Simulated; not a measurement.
# SnS2 (layers cut from the bulk crystal): band gap by G0W0 on PBE, part 2 of 2

Aim: the quasiparticle gap of SnS2 (layers cut from the bulk crystal), starting from PBE.

PBE, then G0W0 on it, plane waves, PAW. Known limits of the many-body steps: not at the basis limit; coarse mesh for a sheet; no spin-orbit coupling.

So far: Set-up; Relaxation.

### Step 3. Bands along the symmetry lines

Levels along a band path, at the cheap level, show where the edges lie and whether the meshes to come will hold them.

This step: DFT, PBE, plane waves, PAW; PAW set soft_1.

The cell differs from the one that the last finished run ended in (c 45.400 → 40.800 Å).

input.yaml reads:

```yaml
crystal:
  lattice:
    - [3.6674883422, 0.0, 0.0]
    - [-1.8337441711, 3.1761380724, 0.0]
    - [0.0, 0.0, 40.8]
  atoms:
    - { symbol: S, position: [0.0, 0.0, 0.3920838317] }
    - { symbol: Sn, position: [0.3333333333, 0.6666666667, 0.4284140524] }
    - { symbol: S, position: [0.6666666667, 0.3333333333, 0.4646837658] }
    - { symbol: S, position: [0.0, 0.0, 0.535339568] }
    - { symbol: Sn, position: [0.6666666667, 0.3333333333, 0.5716199802] }
    - { symbol: S, position: [0.3333333333, 0.6666666667, 0.6079161683] }
  periodic: [true, true, false]
kpoints:
  mp_grid: { grid: [6, 6, 1] }
  band_path:
    path:
      - [0, 0, 0]
      - [0.5, 0, 0]
      - [0.3333333333333, 0.3333333333333, 0]
      - [0, 0, 0]
    npoints: 10
hamiltonian:
  xc: pbe
  pseudopotentials: { kind: paw, paw: { folder: soft_1 } }
scf:
  occupations: { method: fermi_dirac, width: 0.02 }
  n_extra_bands: 6
output:
  eigenvalues: true
  forces: true
  stress: true
  write_density: true
  write_potential: true
  elf: true
  volumetric_format: npy
```

Command:

```sh
dft run input.yaml --threads 4 --pin off --max-ram 17510MiB --backend cpu --events-out ev --progress --plain --runs-dir out
```

Numbers of over 12 decimals in the logs are rounded to 6 here.

Output:

```text
[...]
Crystal: 6 atoms, lattice volume = 475.257 Å³
Basis set: ecut = 420 eV, 9257 PW (Γ), exchange–correlation on 50×50×576 points (8 copies of the dense FFT grid, shifted against one another)
Bands: 32, of which v1, the nominal top of the filled ones, is band 26 counted from 1 (25 counted from 0)
Symmetry: 6 space group operations
[...]
k-points: 7 of 36 (time reversal used)
[...]
SCF iter   1: F=—  HF=-15660.064584 eV  |F-HF|=—  |Δ(HF+E_count)|=         —  Δρ=2.17e-2  dr2=3.56e0  ethr=3.10e-3  ⟨swp⟩=17.7  Hψ=1889  notcnv=0
[...]
SCF iter  11: F=-15659.035190 eV  HF=-15659.035190 eV  |F-HF|=3.72e-8  |Δ(HF+E_count)|=   6.59e-9  Δρ=1.87e-6  dr2=5.05e-8  ethr=1.92e-10  ⟨swp⟩=28.9  Hψ=2897  notcnv=0
SCF 1 converged in 11 iterations: F = -15659.035190 eV  dr2 = 5.05e-8
[...]
NSCF: frozen V_eff on 31 k-points
SCF converged after 11 iterations
Free energy (F): -15659.035190 eV
[...]
Internal energy: -15659.035190 eV  (E = F + TS)
E sigma→0 (E₀):  -15659.035190 eV
Fermi energy:    -6.001425 eV
[...]
--- Forces (eV/Å), atoms counted from 1 ---
  atom   1  S      0.00000000    -0.00000000    -0.08892543
  atom   2  Sn    -0.00000000     0.00000000    -0.06539649
  atom   3  S      0.00000000     0.00000000    -0.01930929
  atom   4  S      0.00000000     0.00000000     0.02060189
  atom   5  Sn     0.00000000    -0.00000000     0.06500367
  atom   6  S      0.00000000    -0.00000000     0.08802582
  max |Σ_I F_I| component: 1.70e-7 eV/Å
--- 2D stress c σ (N/m, compression-positive) ---
        2.467859       0.000000       0.000000
       -0.000000       2.467859       0.000000
        0.000000       0.000000       0.000000
  P = ½ c Tr σ = 2.4679 N/m
--- Band table (eV; the first three rows and the last of 7) ---
  k-point 0: bands = [... 22 lower, -6.9182, -6.9182, -6.8439, -6.8439, -4.5500, -3.8996, -2.9694, -2.8929, ... 2 higher]
  k-point 1: bands = [... 22 lower, -7.6797, -6.9444, -6.8564, -6.7343, -3.8744, -3.7867, -2.1229, -1.9653, ... 2 higher]
  k-point 2: bands = [... 22 lower, -7.4987, -7.0398, -7.0281, -6.8631, -4.7989, -4.5800, -1.9305, -1.7240, ... 2 higher]
  k-point 6: bands = [... 22 lower, -7.7165, -7.4668, -7.4453, -7.1525, -4.1314, -4.0792, -0.9763, -0.7154, ... 2 higher]
```

Elapsed: 9.9 s, on 4 threads of Arm Neoverse V1, shared host; peak memory 0.84 GiB; 38 s of CPU time.

Reading the cycles: dr2 is the Hartree energy of the density residual (eV), the measure of convergence; HF is the Harris–Foulkes estimate of the energy, which meets the free energy F at convergence.

Numbers from this step:

* filled bands: 26
* gap: 1.449 eV
* valence top at: k = (0.150, 0.000, 0.000)
* conduction bottom at: M
* least direct gap: 1.669 eV
* cell height: 40.8 Å
* thickness between outer atoms: 8.806 Å
* ionisation potential (top face): 6.724 eV
* electron affinity (top face): 5.276 eV

The gap is indirect, with the least direct gap 0.22 eV higher.

The electronic bands at the labelled points (eV, zero at the top of the highest nominally filled band):

| point | band 23 | band 24 | band 25 | band 26 | band 27 | band 28 | band 29 | band 30 |
| --- | --- | --- | --- | --- | --- | --- | --- | --- |
| Γ | -0.18 | -0.18 | -0.11 | -0.11 | 2.18 | 2.83 | 3.76 | 3.84 |
| M | -0.72 | -0.43 | -0.42 | -0.22 | 1.45 | 1.68 | 4.63 | 4.79 |
| K | -0.98 | -0.73 | -0.71 | -0.42 | 2.60 | 2.65 | 5.76 | 6.02 |
| Γ | -0.18 | -0.18 | -0.11 | -0.11 | 2.18 | 2.83 | 3.76 | 3.84 |

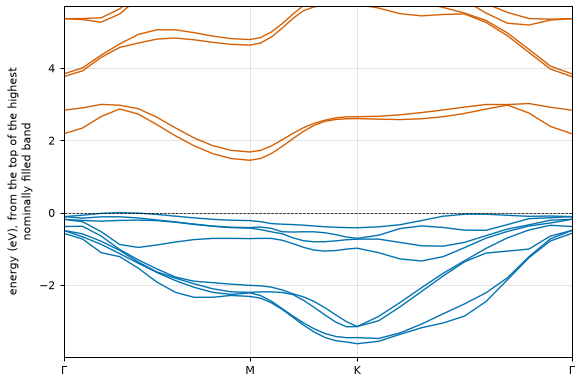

Electronic bands along the path; lines of filled and empty bands in two colours.

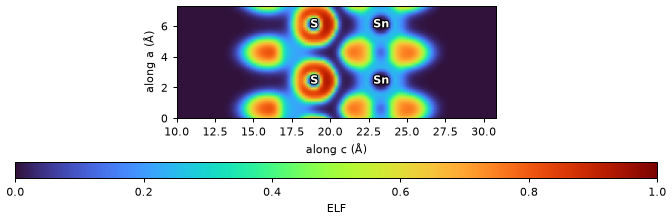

ELF in the ca plane at fractional y = 0.333, with atoms of S and Sn within 0.2 Å of it. It is the smooth field of the valence electrons, not physical close to the nuclei. The far vacuum is left out of the map.

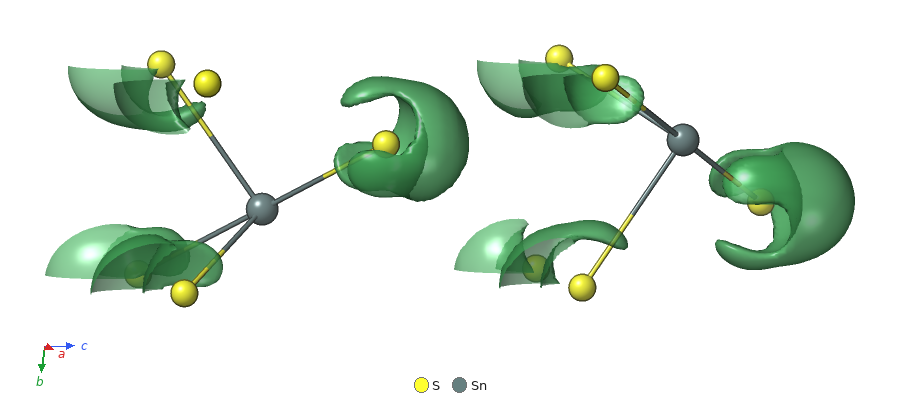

Surface of ELF = 0.85. Bonds to atoms that aren't drawn are left out.

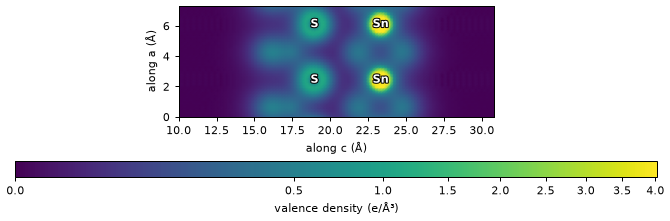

Valence density in the ca plane at fractional y = 0.333, with atoms of S and Sn within 0.2 Å of it. It is the smooth field of the valence electrons, not physical close to the nuclei. The colour scale is stretched toward low values. The far vacuum is left out of the map.

### Step 4. One-shot GW

G0W0 replaces the xc potential by the self-energy, built once from these orbitals. Only a window of levels is corrected, while the sums run over the empty bands that the input names. This step takes PAW set soft_1 files.

This step: G0W0 on PBE, plane waves, PAW; PAW set soft_1.

input.yaml, the sections that differ from step 3:

```yaml
kpoints:
  mp_grid: { grid: [6, 6, 1] }
scf:
  occupations: { method: fixed }
  convergence: { dr2_threshold: 1.0e-10 }
gw:
  n_empty_bands: 565
  ecut_chi: 65.0
  qp_bands: [v2, c2]
  qp_kpoints: band_edges
  screening: { model: contour_deformation }
# crystal, hamiltonian: as in step 3
# output: removed
```

Output:

```text
[...]
Crystal: 6 atoms, lattice volume = 475.257 Å³
Basis set: ecut = 420 eV, 9257 PW (Γ)
Bands: 32, of which v1, the nominal top of the filled ones, is band 26 counted from 1 (25 counted from 0)
Symmetry: 6 space group operations
[...]
k-points: 7 of 36 (time reversal used)
[...]
SCF iter   1: F=—  HF=-15660.065693 eV  |F-HF|=—  |Δ(HF+E_count)|=         —  Δρ=2.17e-2  dr2=3.57e0  ethr=3.10e-3  ⟨swp⟩=7.7  Hψ=1218  notcnv=0  defer=28
[...]
SCF iter  16: F=-15659.035293 eV  HF=-15659.035293 eV  |F-HF|=9.09e-11  |Δ(HF+E_count)|=  8.00e-11  Δρ=3.70e-8  dr2=3.87e-11  ethr=1.00e-12  ⟨swp⟩=23.3  Hψ=1634  notcnv=0
SCF 1 converged in 16 iterations: F = -15659.035293 eV  dr2 = 3.87e-11
[...]
G₀W₀ screening: q 1/7
[... further progress lines ...]
SCF converged after 16 iterations
Free energy (F): -15659.035293 eV
[...]
Internal energy: -15659.035293 eV  (E = F + TS)
E sigma→0 (E₀):  -15659.035293 eV
Fermi energy:    -6.734352 eV
[...]
--- Band table (eV; the first three rows and the last of 7) ---
  k-point 0: bands = [... 22 lower, -6.9182, -6.9182, -6.8439, -6.8439, -4.5500, -3.8995, -2.9694, -2.8929, ... 2 higher]
  k-point 1: bands = [... 22 lower, -7.6797, -6.9444, -6.8564, -6.7344, -3.8744, -3.7867, -2.1228, -1.9652, ... 2 higher]
  k-point 2: bands = [... 22 lower, -7.4986, -7.0398, -7.0281, -6.8631, -4.7989, -4.5800, -1.9304, -1.7240, ... 2 higher]
  k-point 6: bands = [... 22 lower, -7.7165, -7.4669, -7.4453, -7.1525, -4.1314, -4.0791, -0.9762, -0.7153, ... 2 higher]
--- G₀W₀: contour deformation, 6 samples at zero and on the imaginary axis and 2 off it, 36 q-points, 565 empty bands' worth ---
  eigenvalues of the whole cell's RPA ε∞ on this k-mesh (on a slab, of 1 + 4πα/V) = 1.2323, 3.1547, 3.1547; static W/v taken at q = 0 is 0.478137
  gw.qp_kpoints: band_edges: 7 of 7 stored k-points solved, in 1 pass; an edge of the gap read off the rows below is read off those points alone
    ik  band        ε_KS         Σx   Σc(E_QP)       V_xc       Z   E_QP_lin       E_QP  E_QP is
     0    25     -6.8439   -18.2888     1.9665   -15.9491  0.7324    -7.2204    -7.2171  root
     0    26     -6.8439   -18.2888     1.9665   -15.9491  0.7324    -7.2204    -7.2171  root
     0    27     -4.5500   -11.6004    -3.0336   -15.3045  0.7752    -3.8723    -3.8795  root
     0    28     -3.8995   -11.8815    -3.2039   -15.8350  0.7644    -3.1382    -3.1499  root
     1    25     -6.8564   -18.1755     2.0172   -15.7718  0.7309    -7.2464    -7.2429  root
     1    26     -6.7344   -18.2549     1.9647   -15.9175  0.7336    -7.1101    -7.1071  root
     1    27     -3.8744   -11.7649    -3.2999   -15.8480  0.7552    -3.0770    -3.0911  root
     1    28     -3.7867   -11.7813    -3.3352   -15.9067  0.7534    -2.9816    -2.9967  root
     2    25     -7.0281   -17.9704     2.3136   -15.1880  0.7273    -7.5026    -7.4968  root
     2    26     -6.8631   -18.2113     2.0258   -15.7903  0.7314    -7.2619    -7.2583  root
     2    27     -4.7989   -10.7876    -3.0741   -14.5441  0.7649    -4.1086    -4.1166  root
     2    28     -4.5800   -10.7211    -3.1839   -14.6046  0.7631    -3.8708    -3.8804  root
     3    25     -7.1485   -18.0635     2.1484   -15.4873  0.7258    -7.5813    -7.5763  root
     3    26     -6.9535   -18.2038     2.0639   -15.7331  0.7300    -7.3643    -7.3603  root
     3    27     -5.2846   -10.6853    -2.8904   -14.2028  0.7677    -4.6517    -4.6575  root
     3    28     -5.0555   -10.7887    -2.9916   -14.4380  0.7658    -4.3906    -4.3978  root
     4    25     -7.2180   -17.7796     2.3110   -14.9888  0.7253    -7.7043    -7.6977  root
     4    26     -6.7773   -18.1726     2.2010   -15.5393  0.7306    -7.2140    -7.2096  root
     4    27     -3.9900   -11.7176    -3.2768   -15.7884  0.7506    -3.1811    -3.1960  root
     4    28     -3.8142   -11.7756    -3.3774   -15.9634  0.7472    -2.9854    -3.0038  root
     5    25     -7.1770   -17.8631     2.3177   -15.0692  0.7237    -7.6596    -7.6531  root
     5    26     -7.0161   -18.0275     2.2605   -15.3129  0.7269    -7.4756    -7.4701  root
     5    27     -4.4077   -11.3404    -3.1148   -15.1942  0.7559    -3.6577    -3.6688  root
     5    28     -4.2629   -11.3919    -3.2026   -15.3559  0.7531    -3.4886    -3.5015  root
     6    25     -7.4453   -17.6831     2.4147   -14.7670  0.7167    -7.9552    -7.9466  root
     6    26     -7.1525   -17.9363     2.2966   -15.1766  0.7242    -7.6216    -7.6156  root
     6    27     -4.1314   -11.1511    -3.2751   -15.1947  0.7518    -3.3495    -3.3630  root
     6    28     -4.0791   -11.3190    -3.3075   -15.4091  0.7492    -3.2817    -3.2966  root
```

The job ended after 10 min (4 threads; peak memory 7.1 GiB; 39 min of CPU time).

This step gave:

| Quantity | Value |
| --- | --- |
| bands summed | 591 |
| plane waves in the screening matrix | 599 |
| q-points in the mesh | 36 |
| G0W0 gap on the mesh | 2.450 eV |
| k of the valence top | 0, 0.1667, 0 |
| k of the conduction bottom | 0, -0.5, 0 |
| starting gap on the mesh | 1.450 eV |
| Z at the valence top | 0.7336 |
| Z at the conduction bottom | 0.7677 |
| least direct G0W0 gap on the computed points | 2.703 eV |

The gap on the mesh goes from 1.45 eV to 2.45 eV, a correction of +1.00 eV. Between the two edge states, bare exchange in place of the xc potential would open the gap by 5.85 eV, and correlation takes back 4.86 eV.

Limits: finite bands, cutoff and mesh; coarse mesh for a sheet; no spin-orbit coupling. v1 is the top filled band, c1 the lowest empty one. The levels before and after the correction (eV, zero at the valence-band top of each column):

|  | conduction bottom | valence top |
| --- | --- | --- |
| Kohn-Sham | 1.45 | 0.00 |
| G0W0 | 2.45 | 0.00 |

|  | level | occupation | energy (eV) |
| --- | --- | --- | --- |
| Kohn-Sham | (0 0.167 0) v2 | 2 | -0.122 |
| Kohn-Sham | (0 0.167 0) v1 | 2 | 0.000 |
| Kohn-Sham | (0 0.167 0) c1 | 0 | 2.860 |
| Kohn-Sham | (0 0.167 0) c2 | 0 | 2.948 |
| Kohn-Sham | (0 -0.5 0) v2 | 2 | -0.414 |
| Kohn-Sham | (0 -0.5 0) v1 | 2 | -0.219 |
| Kohn-Sham | (0 -0.5 0) c1 | 0 | 1.450 |
| Kohn-Sham | (0 -0.5 0) c2 | 0 | 1.679 |
| G0W0 | (0 0.167 0) v2 | 2 | -0.136 |
| G0W0 | (0 0.167 0) v1 | 2 | 0.000 |
| G0W0 | (0 0.167 0) c1 | 0 | 4.016 |
| G0W0 | (0 0.167 0) c2 | 0 | 4.110 |
| G0W0 | (0 -0.5 0) v2 | 2 | -0.469 |
| G0W0 | (0 -0.5 0) v1 | 2 | -0.253 |
| G0W0 | (0 -0.5 0) c1 | 0 | 2.450 |
| G0W0 | (0 -0.5 0) c2 | 0 | 2.709 |

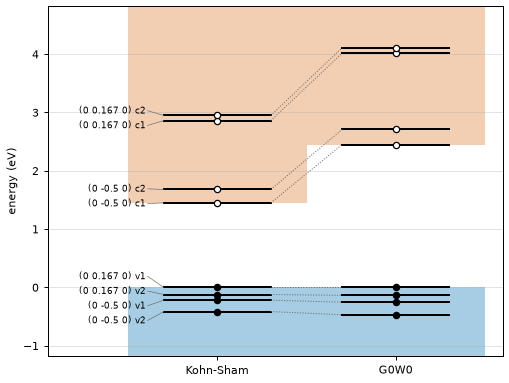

Levels before and after the correction. Shaded: valence and conduction bands. Filled marks are occupied levels, open marks empty ones.

How the two edges are built up, in eV (the quasiparticle level is the starting level plus Σx plus Σc less Vxc):

| run | edge | start | Σx | Σc | Vxc | Z | QP |
| --- | --- | --- | --- | --- | --- | --- | --- |
| G0W0 | valence top | -6.73 | -18.25 | 1.96 | -15.92 | 0.73 | -7.11 |
| G0W0 | conduction bottom | -5.28 | -10.69 | -2.89 | -14.20 | 0.77 | -4.66 |

### Step 5. What spin-orbit coupling does to the gap

The many-body steps leave out spin-orbit coupling, so its effect is taken from a two-component run, with twice the bands.

This step: DFT, PBE with spin-orbit coupling, plane waves, PAW; PAW set soft_1.

input.yaml, as its differences from that of step 4:

```diff
@@ -15,13 +15,25 @@
   mp_grid: { grid: [6, 6, 1] }
+  band_path:
+    path:
+      - [0.0, 0.0, 0.0]
+      - [0.5, 0.0, 0.0]
+      - [0.3333333333, 0.3333333333, 0.0]
+      - [0.15, 0.0, 0.0]
+    npoints: 1
 hamiltonian:
   xc: pbe
-  pseudopotentials: { kind: paw, paw: { folder: soft_1 } }
+  pseudopotentials: { kind: paw_fr, paw: { folder: soft_1 } }
 scf:
   occupations: { method: fixed }
-  convergence: { dr2_threshold: 1.0e-10 }
-gw:
-  n_empty_bands: 565
-  ecut_chi: 65.0
-  qp_bands: [v2, c2]
-  qp_kpoints: band_edges
-  screening: { model: contour_deformation }
+  n_extra_bands: 12
+magnetization:
+  noncollinear: true
+  spin_orbit: true
+output:
+  eigenvalues: true
+  forces: true
+  stress: true
+  write_density: true
+  write_potential: true
+  elf: true
+  volumetric_format: npy
```

Output:

```text
[...]
non-collinear run that drives no moment, with spin-orbit: no starting moment large enough to seed its density (crystal.atoms[].spin), no starting occupations that ask for one, no magnetisation constraint and no magnetic field, so the semilocal B_xc is pinned to zero
Crystal: 6 atoms, lattice volume = 475.257 Å³
Basis set: ecut = 420 eV, 9257 PW (Γ), exchange–correlation on 50×50×576 points (8 copies of the dense FFT grid, shifted against one another)
Bands: 64, of which v1, the nominal top of the filled ones, is band 52 counted from 1 (51 counted from 0)
Symmetry: 6 space group operations + 6 with time reversal
[...]
k-points: 7 of 36 (time reversal used)
Projection manifold: j_resolved (fully-relativistic pseudo-atomic orbitals)
[...]
SCF iter   1: F=—  HF=-15664.346268 eV  |F-HF|=—  |Δ(HF+E_count)|=         —  Δρ=2.18e-2  dr2=3.60e0  dr2_m=0.00e0 (ungated)  ethr=3.10e-3  |M|=0.00e0 ∫|m|=0.00e0 μB  |m|>n=0.0e0 m-floor=0.0e0 τ_xc=0.0e0  β_m=0.30  ⟨swp⟩=7.0  Hψ=2409  notcnv=0  defer=56
[...]
spin=Noncollinear: Resta preconditioning applied to the charge; magnetization (m_x, m_y, m_z) channels mix plain (no charge-response kernel on spin).
SCF iter   2: F=—  HF=-15663.486557 eV  |F-HF|=—  |Δ(HF+E_count)|=   8.60e-1  Δρ=1.24e-2  dr2=7.71e-1  dr2_m=0.00e0 (ungated)  ethr=3.10e-3  |M|=0.00e0 ∫|m|=0.00e0 μB  |m|>n=0.0e0 m-floor=0.0e0 τ_xc=0.0e0  β_m=0.41  ⟨swp⟩=3.9  Hψ=904  notcnv=0  defer=56
[...]
SCF iter  13: F=-15663.328908 eV  HF=-15663.328908 eV  |F-HF|=1.35e-9  |Δ(HF+E_count)|=   4.48e-8  Δρ=6.53e-7  dr2=3.55e-9  dr2_m=0.00e0 (ungated)  ethr=1.92e-10  |M|=0.00e0 ∫|m|=0.00e0 μB  |m|>n=0.0e0 m-floor=0.0e0 τ_xc=0.0e0  ⟨swp⟩=37.1  Hψ=6443  notcnv=0
SCF 1 converged in 13 iterations: F = -15663.328908 eV  dr2 = 3.55e-9
[...]
SCF converged after 13 iterations
Magnetization: |M| = 0.0000 μB,  M = (+0.0000, +0.0000, +0.0000) μB
Absolute magnetization: 0.0000 μB (∫|m|)
  site 0: m = (+0.0000, +0.0000, +0.0000) μB, |m| = 0.0000 μB  (R = 1.07 Å)
  site 1: m = (+0.0000, +0.0000, +0.0000) μB, |m| = 0.0000 μB  (R = 1.07 Å)
  site 2: m = (+0.0000, +0.0000, +0.0000) μB, |m| = 0.0000 μB  (R = 1.07 Å)
  site 3: m = (+0.0000, +0.0000, +0.0000) μB, |m| = 0.0000 μB  (R = 1.07 Å)
  site 4: m = (+0.0000, +0.0000, +0.0000) μB, |m| = 0.0000 μB  (R = 1.07 Å)
  site 5: m = (+0.0000, +0.0000, +0.0000) μB, |m| = 0.0000 μB  (R = 1.07 Å)
Free energy (F): -15663.328908 eV
[...]
Internal energy: -15663.328908 eV  (E = F + TS)
E sigma→0 (E₀):  -15663.328908 eV
Fermi energy:    -6.729645 eV
[...]
--- Forces (eV/Å), atoms counted from 1 ---
  atom   1  S      0.00000000    -0.00000000    -0.08523492
  atom   2  Sn    -0.00000000     0.00000000    -0.06536905
  atom   3  S      0.00000000     0.00000000    -0.02285536
  atom   4  S      0.00000000     0.00000000     0.02407058
  atom   5  Sn     0.00000000    -0.00000000     0.06491376
  atom   6  S      0.00000000    -0.00000000     0.08447910
  max |Σ_I F_I| component: 4.11e-6 eV/Å
--- 2D stress c σ (N/m, compression-positive) ---
        2.428740      -0.000000       0.000000
        0.000000       2.428740       0.000000
        0.000000       0.000000       0.000000
  P = ½ c Tr σ = 2.4287 N/m
--- Band table (eV; the first three rows and the last of 7) ---
  k-point 0: bands = [... 48 lower, -6.8650, -6.8650, -6.8187, -6.8187, -4.5443, -4.5443, -3.8941, -3.8941, ... 8 higher]
  k-point 1: bands = [... 48 lower, -6.8537, -6.8519, -6.7302, -6.7296, -3.8723, -3.8711, -3.7845, -3.7841, ... 8 higher]
  k-point 2: bands = [... 48 lower, -7.0301, -7.0179, -6.8589, -6.8580, -4.7958, -4.7937, -4.5782, -4.5752, ... 8 higher]
  k-point 6: bands = [... 48 lower, -7.4491, -7.4391, -7.1546, -7.1474, -4.1276, -4.1262, -4.0752, -4.0740, ... 8 higher]
```

It took 40 s on 4 threads; peak memory 2.3 GiB; 2.6 min of CPU time.

Numbers from this step:

```
gap                             : 1.450 eV
valence top at                  : k = (0.150, 0.000, 0.000)
conduction bottom at            : M
least direct gap                : 1.671 eV
cell height                     : 40.8 Å
thickness between outer atoms   : 8.806 Å
ionisation potential (top face) : 6.719 eV
electron affinity (top face)    : 5.270 eV
```

The gap is that of PBE.

With spin-orbit coupling the PBE gap goes from 1.449 eV to 1.450 eV, a change of +0.001 eV, read at the same corners and edge points and on the mesh. Added to the G0W0 gap, 2.448 eV (2.450 eV on the mesh, less 0.001 eV for edges off it), it gives 2.450 eV.

### Step 6. What came out

| Item | Value |
| --- | --- |
| PBE gap | 1.45 eV, indirect |
| G0W0 gap on the mesh | 2.45 eV, from k = (0.000, 0.167, 0.000) to k = (0.000, -0.500, 0.000) |
| with the spin-orbit change | 2.45 eV |
| GW settings | 6×6×1 mesh, 565 empty bands, screening to 65 eV, PAW set soft_1 files |
| known limits | not at the basis limit; coarse mesh for a sheet |

**Reading.** G0W0 changes the gap by +1.00 eV, from 1.45 eV to 2.45 eV on the mesh: the valence edge shifts by −0.37 eV and the conduction edge by +0.63 eV on the run's own scale; in a sheet such absolute shifts are far from their band limit. Z is 0.73 and 0.77 at the edges, as usual for well-defined quasiparticles. The GW step took 10 min, about 61 times the 9.9 s of the PBE step. The run is at finite bands, cutoff and mesh; with a second rung (259 bands and 36 eV gave 2.46 eV, 591 bands and 65 eV 2.45 eV), a line in one over the bands estimates the limit at 2.44 eV on this mesh. The mesh in the plane is coarse for a sheet; gap and any exciton binding can still move on denser ones.

[Paths, hosts, dates, memory and timing lines, banners, echoed tables and standing remarks are left out of the program output.]

[Logs are printed without paths, hosts, clocks, repeated set-up lines and the standing remarks that a program may print on its own settings, such as how far it seeks lower states.]

[Runs of the session that timed out or met a known fault of the program may be left out.]

[Cells called generated may have been cut or substituted from an entry of the Crystallography Open Database or the Materials Project.]

[Hosts, paths, dates, database ids (printed as entryN), source tags and the programs' standing remarks are cut or masked in the printed files.]
